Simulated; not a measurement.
**GaSiP (triplet): wave-function methods side by side at distance Ga1–Si2 = 3.073 Å, cc-pVDZ**

Aim: climb from Hartree-Fock through coupled cluster and multireference methods for GaSiP (triplet) at one geometry and basis, and see what each rung misses.

Method: cc-pVDZ, core rule «outside noble gas», up to 24 orbitals frozen; program: unnamed code, Gaussian basis.

Plan: UHF; CCSD(T) on ROHF; CCSD(T) on UHF; BCCD(T) on ROHF; CISD; CCSDT(Q) on ROHF; CCSDT(Q) on UHF; CASSCF and MRCISD+Q, 4 electrons in 4 orbitals; CASSCF and NEVPT2, 4 electrons in 4 orbitals; CASSCF and NEVPT2, 10 electrons in 11 orbitals.

34 further runs of the same task are left out: 3 for a known fault of the program, 2 for a mislabelled method, 21 that didn't finish, 8 set aside as unsound or not needed.

## Step 1: The system

The geometry derives from a PBE0/def2-TZVP stationary point (not a proven minimum). One bond is set to the value named and the two fragments are kept rigid. No spin-orbit coupling is included. The filled d shell of Ga may be among the frozen orbitals whatever the setting's name suggests; the logs give the count.

3 atoms, charge 0, spin multiplicity 3.

Atoms are counted from 1 here; the program's logs count them from 0.

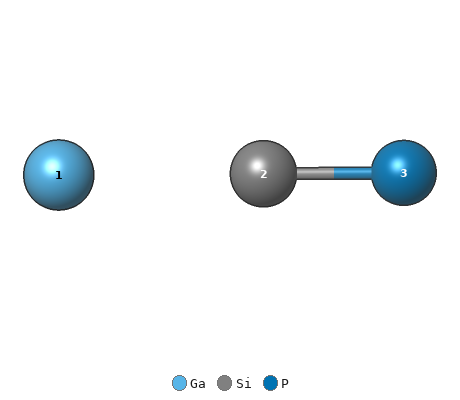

The structure; colours as in the key; atoms are numbered from 1 in the order of the file.

In the tables R marks a restricted open-shell determinant and U an unrestricted one; 'pair' is the active space of 4 electrons in 4 orbitals; 'valence' is the active space of 10 electrons in 11 orbitals; energies count from the table's Hartree-Fock row.

## Step 2: UHF

in.yaml reads:

```yaml
crystal:
  periodic: [false, false, false]
  atoms:
    - {symbol: Ga, position_ang: [0.000000, 0.000000, 2.750767]}
    - {symbol: Si, position_ang: [0.000000, 0.000000, -0.322233]}
    - {symbol: P, position_ang: [0.000000, 0.000000, -2.428533]}
basis:
  gaussian: {orbitals: cc-pVDZ}
magnetization: {spin_polarized: true, initial_magnetization: 2}
hamiltonian: {xc: hf}
output: {orbitals: {seedname: orbitals}}
```

The run is started by

```
$ dft run in.yaml --threads 1 --pin off --events-out ev --progress --plain --max-ram 2393MiB
```

Standard output:

```text
Functional definition: HF
  name "HF"
  cite "Fock, Z. Phys. 61, 126 (1930) doi:10.1007/BF01340294"
  parent pbe
  exchange = exact_x
  correlation = 0
701 factors; integrals over basis functions are off by at most 8.2e-4 eV
mean field evaluation 1: about -69460.8089 eV, gradient 1.4e1 eV
mean field evaluation 2: about -69460.9976 eV, gradient 1.4e1 eV
mean field evaluation 4: about -69463.7098 eV, gradient 3.0e0 eV
mean field evaluation 8: about -69464.3494 eV, gradient 9.0e-1 eV
mean field evaluation 16: about -69464.7191 eV, gradient 4.8e-3 eV
mean field evaluation 32: about -69465.3415 eV, gradient 3.4e-1 eV
mean field evaluation 64: about -69464.8048 eV, gradient 3.8e0 eV
mean field evaluation 96: about -69463.6410 eV, gradient 4.5e0 eV
mean field evaluation 128: about -69464.6489 eV, gradient 6.0e0 eV
mean field evaluation 160: about -69465.1431 eV, gradient 3.1e-1 eV
mean field evaluation 192: about -69465.3417 eV, gradient 2.7e-1 eV
mean field evaluation 224: about -69464.5487 eV, gradient 2.0e0 eV
mean field evaluation 256: about -69461.5126 eV, gradient 7.9e0 eV
mean field evaluation 288: about -69465.1920 eV, gradient 5.0e-2 eV
mean field evaluation 320: about -69462.5460 eV, gradient 7.6e0 eV
mean field evaluation 352: about -69460.6300 eV, gradient 7.2e0 eV
mean field evaluation 384: about -69464.2199 eV, gradient 1.2e0 eV
mean field evaluation 416: about -69463.0038 eV, gradient 4.6e-1 eV
mean field -69465.35333148 eV, -2552.8046496243 hartree, gradient 5.9e-6 eV, S^2 2.442585; 9 other end points of the search recorded, 0 dependent functions left out
reference -69465.35333148 eV, -2552.8046496243 hartree; 31, 29 occupied and 32, 34 virtual orbitals, 701 factors
Total energy: -69465.35333148 eV, -2552.8046496243 hartree
```

Wall time 14 s (1 thread of Arm Neoverse V1, shared host).

From the report: ⟨S²⟩ of the determinant 2.443 (pure triplet: 2.00).

## Step 3: CCSD(T) on ROHF

in.yaml: that of step 2 with these lines changed.

```diff
@@ -8,4 +8,3 @@
   gaussian: {orbitals: cc-pVDZ}
-magnetization: {spin_polarized: true, initial_magnetization: 2}
-hamiltonian: {xc: hf}
-output: {orbitals: {seedname: orbitals}}
+magnetization: {spin_polarized: false, initial_magnetization: 2}
+correlation: {method: ccsd_t, electrons: outside_noble_gas}
```

Same command.

Standard output, shortened:

```text
Functional definition: HF
  name "HF"
  cite "Fock, Z. Phys. 61, 126 (1930) doi:10.1007/BF01340294"
  parent pbe
[...]
701 factors; integrals over basis functions are off by at most 8.2e-4 eV
[...]
mean field -69465.06318212 eV, -2552.7939868319 hartree, gradient 2.0e-6 eV, S^2 2.000000; 24 other end points of the search recorded, 0 dependent functions left out
[...]
determinant -69465.06318212 eV, -2552.7939868319 hartree, with singles and doubles -69471.96716513 eV, -2553.0477035280 hartree
determinant -69464.92581270 eV, -2552.7889385990 hartree, with singles and doubles -69471.78687839 eV, -2553.0410781125 hartree
determinant -69463.96331784 eV, -2552.7535675652 hartree, with singles and doubles -69471.49001079 eV, -2553.0301684293 hartree
determinant -69463.82478746 eV, -2552.7484766677 hartree, with singles and doubles -69470.82644690 eV, -2553.0057829063 hartree
[...]
determinant -69461.67058930 eV, -2552.6693113454 hartree, with singles and doubles -69469.26572216 eV, -2552.9484273298 hartree
determinant -69465.06318212 eV, -2552.7939868319 hartree, with singles and doubles -69471.96988258 eV, -2553.0478033924 hartree
determinant -69464.92581270 eV, -2552.7889385990 hartree, with singles and doubles -69471.78788540 eV, -2553.0411151195 hartree
determinant -69463.96331784 eV, -2552.7535675652 hartree, with singles and doubles -69471.48894937 eV, -2553.0301294230 hartree
[...]
24 core orbitals not correlated: weight in the atoms' cores, before any rotation towards them, 1.000 or more for the frozen orbitals, at most 0.000 for the correlated occupied ones
reference -69465.06318212 eV, -2552.7939868319 hartree; 7, 5 occupied and 32, 34 virtual orbitals, 701 factors
second order -5.70931459 eV of doubles, -0.08366210 eV of singles
cycle   1  -6.90669915 eV  change    1.3e-6 eV  update   2.8e-6
perturbative correction -0.37782117 eV, -0.0138846720 hartree
Total energy: -69472.34770244 eV, -2553.0616880160 hartree
```

Wall time 52 s (1 thread of Arm Neoverse V1, shared host).

From the report: correlation -7.2845 eV; T1 0.033; largest double amplitude 0.09.

## Step 4: CCSD(T) on UHF

in.yaml: that of step 3 with these lines changed.

```diff
@@ -8,3 +8,3 @@
   gaussian: {orbitals: cc-pVDZ}
-magnetization: {spin_polarized: false, initial_magnetization: 2}
+magnetization: {spin_polarized: true, initial_magnetization: 2}
 correlation: {method: ccsd_t, electrons: outside_noble_gas}
```

Same command.

Standard output, shortened:

```text
Functional definition: HF
  name "HF"
  cite "Fock, Z. Phys. 61, 126 (1930) doi:10.1007/BF01340294"
  parent pbe
[...]
701 factors; integrals over basis functions are off by at most 8.2e-4 eV
[...]
mean field -69465.35333148 eV, -2552.8046496243 hartree, gradient 1.2e-6 eV, S^2 2.442585; 32 other end points of the search recorded, 0 dependent functions left out
determinant -69465.35333148 eV, -2552.8046496243 hartree, with singles and doubles -69471.94722278 eV, -2553.0469706599 hartree
determinant -69465.21483524 eV, -2552.7995599813 hartree, with singles and doubles -69471.93837443 eV, -2553.0466454891 hartree
determinant -69465.19221773 eV, -2552.7987288032 hartree, with singles and doubles -69471.78830428 eV, -2553.0411305130 hartree
determinant -69464.71913610 eV, -2552.7813433738 hartree, with singles and doubles -69471.44662401 eV, -2553.0285739947 hartree
[...]
determinant -69465.21483524 eV, -2552.7995599813 hartree, with singles and doubles -69471.95411801 eV, -2553.0472240550 hartree
determinant -69465.19221773 eV, -2552.7987288032 hartree, with singles and doubles -69471.79805016 eV, -2553.0414886673 hartree
determinant -69464.71913610 eV, -2552.7813433738 hartree, with singles and doubles -69471.48734023 eV, -2553.0300702882 hartree
determinant -69464.32935747 eV, -2552.7670192733 hartree, with singles and doubles -69471.51824471 eV, -2553.0312060069 hartree
24 core orbitals not correlated: weight in the atoms' cores, before any rotation towards them, 1.000 or more for the frozen orbitals, at most 0.000 for the correlated occupied ones
reference -69465.21483524 eV, -2552.7995599813 hartree; 7, 5 occupied and 32, 34 virtual orbitals, 701 factors
second order -5.33015579 eV of doubles, -0.00000000 eV of singles
cycle   1  -6.73927976 eV  change    3.0e-6 eV  update   5.7e-6
perturbative correction -0.37479396 eV, -0.0137734240 hartree
Total energy: -69472.32890896 eV, -2553.0609973686 hartree
```

Run time: 1.8 min. Hardware: 1 thread of Arm Neoverse V1, shared host.

From the report: ⟨S²⟩ of the determinant 2.286 (pure triplet: 2.00); correlation -7.1141 eV; T1 0.066; largest double amplitude 0.10.

## Step 5: BCCD(T) on ROHF

in.yaml: that of step 4 with these lines changed.

```diff
@@ -8,3 +8,3 @@
   gaussian: {orbitals: cc-pVDZ}
-magnetization: {spin_polarized: true, initial_magnetization: 2}
-correlation: {method: ccsd_t, electrons: outside_noble_gas}
+magnetization: {spin_polarized: false, initial_magnetization: 2}
+correlation: {method: bccd_t, electrons: outside_noble_gas}
```

Launched as before.

Standard output, shortened:

```text
Functional definition: HF
  name "HF"
  cite "Fock, Z. Phys. 61, 126 (1930) doi:10.1007/BF01340294"
  parent pbe
[...]
701 factors; integrals over basis functions are off by at most 8.2e-4 eV
[...]
mean field -69465.06318212 eV, -2552.7939868319 hartree, gradient 2.0e-6 eV, S^2 2.000000; 24 other end points of the search recorded, 0 dependent functions left out
[...]
determinant -69465.06318212 eV, -2552.7939868319 hartree, with singles and doubles -69471.96716513 eV, -2553.0477035280 hartree
determinant -69464.92581270 eV, -2552.7889385990 hartree, with singles and doubles -69471.78687839 eV, -2553.0410781125 hartree
determinant -69463.96331784 eV, -2552.7535675652 hartree, with singles and doubles -69471.49001079 eV, -2553.0301684293 hartree
determinant -69463.82478746 eV, -2552.7484766677 hartree, with singles and doubles -69470.82644690 eV, -2553.0057829063 hartree
[...]
determinant -69465.06318212 eV, -2552.7939868319 hartree, with singles and doubles -69471.96988258 eV, -2553.0478033924 hartree
determinant -69464.92581270 eV, -2552.7889385990 hartree, with singles and doubles -69471.78788540 eV, -2553.0411151195 hartree
determinant -69463.96331784 eV, -2552.7535675652 hartree, with singles and doubles -69471.48894937 eV, -2553.0301294230 hartree
[...]
24 core orbitals not correlated: weight in the atoms' cores, before any rotation towards them, 1.000 or more for the frozen orbitals, at most 0.000 for the correlated occupied ones
reference -69465.06318212 eV, -2552.7939868319 hartree; 7, 5 occupied and 32, 34 virtual orbitals, 701 factors
second order -5.70931459 eV of doubles, -0.08366210 eV of singles
cycle   1  -6.89152539 eV  change    1.5e-2 eV  update   2.2e-2
[...]
cycle  14  -6.88817433 eV  change   -2.7e-6 eV  update   1.3e-5
perturbative correction -0.39852117 eV, -0.0146453828 hartree
Total energy: -69472.34987762 eV, -2553.0617679524 hartree
```

Wall time 54 s (1 thread of Arm Neoverse V1, shared host).

From the report: correlation -7.2867 eV; largest double amplitude 0.09.

## Step 6: CISD

in.yaml: that of step 5 with these lines changed.

```diff
@@ -9,2 +9,2 @@
 magnetization: {spin_polarized: false, initial_magnetization: 2}
-correlation: {method: bccd_t, electrons: outside_noble_gas}
+correlation: {active_space: {ras: {orbitals: [5, 2, 32], electrons: 12, max_holes: 2, max_particles: 2}, fixed_orbitals: true}}
```

Same command.

Standard output, shortened:

```text
Functional definition: HF
  name "HF"
  cite "Fock, Z. Phys. 61, 126 (1930) doi:10.1007/BF01340294"
  parent pbe
[...]
701 factors; integrals over basis functions are off by at most 8.2e-4 eV
[...]
mean field -69465.06318212 eV, -2552.7939868319 hartree, gradient 2.0e-6 eV, S^2 2.000000; 18 other end points of the search recorded, 0 dependent functions left out
reference -69465.06318212 eV, -2552.7939868319 hartree; 31, 29 occupied and 32, 34 virtual orbitals, 701 factors
state -69471.13387004 eV, -2553.0170804983 hartree
Total energy: -69471.13387004 eV, -2553.0170804983 hartree
```

Wall time 17 s (1 thread of Arm Neoverse V1, shared host).

From the report: 63,017 determinants.

## Step 7: CCSDT(Q) on ROHF

in.yaml: that of step 6 with these lines changed.

```diff
@@ -9,2 +9,2 @@
 magnetization: {spin_polarized: false, initial_magnetization: 2}
-correlation: {active_space: {ras: {orbitals: [5, 2, 32], electrons: 12, max_holes: 2, max_particles: 2}, fixed_orbitals: true}}
+correlation: {method: ccsdt_q, electrons: outside_noble_gas}
```

Same command.

Standard output, shortened:

```text
Functional definition: HF
  name "HF"
  cite "Fock, Z. Phys. 61, 126 (1930) doi:10.1007/BF01340294"
  parent pbe
[...]
1193 factors; integrals over basis functions are off by at most 2.3e-7 eV
[...]
mean field -69465.06323067 eV, -2552.7939886163 hartree, gradient 2.2e-6 eV, S^2 2.000000; 24 other end points of the search recorded, 0 dependent functions left out
[...]
determinant -69465.06323067 eV, -2552.7939886163 hartree, with singles and doubles -69471.96721529 eV, -2553.0477053711 hartree
determinant -69464.92586089 eV, -2552.7889403698 hartree, with singles and doubles -69471.78692903 eV, -2553.0410799733 hartree
determinant -69463.96337214 eV, -2552.7535695607 hartree, with singles and doubles -69471.49005430 eV, -2553.0301700283 hartree
determinant -69463.82483053 eV, -2552.7484782504 hartree, with singles and doubles -69470.82649562 eV, -2553.0057846967 hartree
[...]
determinant -69465.06323067 eV, -2552.7939886163 hartree, with singles and doubles -69471.96993188 eV, -2553.0478052042 hartree
determinant -69464.92586089 eV, -2552.7889403698 hartree, with singles and doubles -69471.78793546 eV, -2553.0411169591 hartree
determinant -69463.96337214 eV, -2552.7535695607 hartree, with singles and doubles -69471.48899247 eV, -2553.0301310066 hartree
24 core orbitals not correlated: weight in the atoms' cores, before any rotation towards them, 1.000 or more for the frozen orbitals, at most 0.000 for the correlated occupied ones
reference -69465.06323067 eV, -2552.7939886163 hartree; 7, 5 occupied and 32, 34 virtual orbitals, 1193 factors
second order -5.70932830 eV of doubles, -0.08366185 eV of singles
cycle   1  -6.47761350 eV  change   -6.8e-1 eV  update   1.3e-1
[...]
cycle  39  -7.39944529 eV  change   -9.4e-7 eV  update   6.2e-7
perturbative correction -0.07904897 eV, -0.0029049960 hartree
Total energy: -69472.54172493 eV, -2553.0688182111 hartree
```

Wall time 2.3 min (1 thread of Arm Neoverse V1, shared host); peak memory 0.63 GiB.

From the report: correlation -7.4785 eV; T1 0.045; largest double amplitude 0.35.

[end of part 1 of 2]
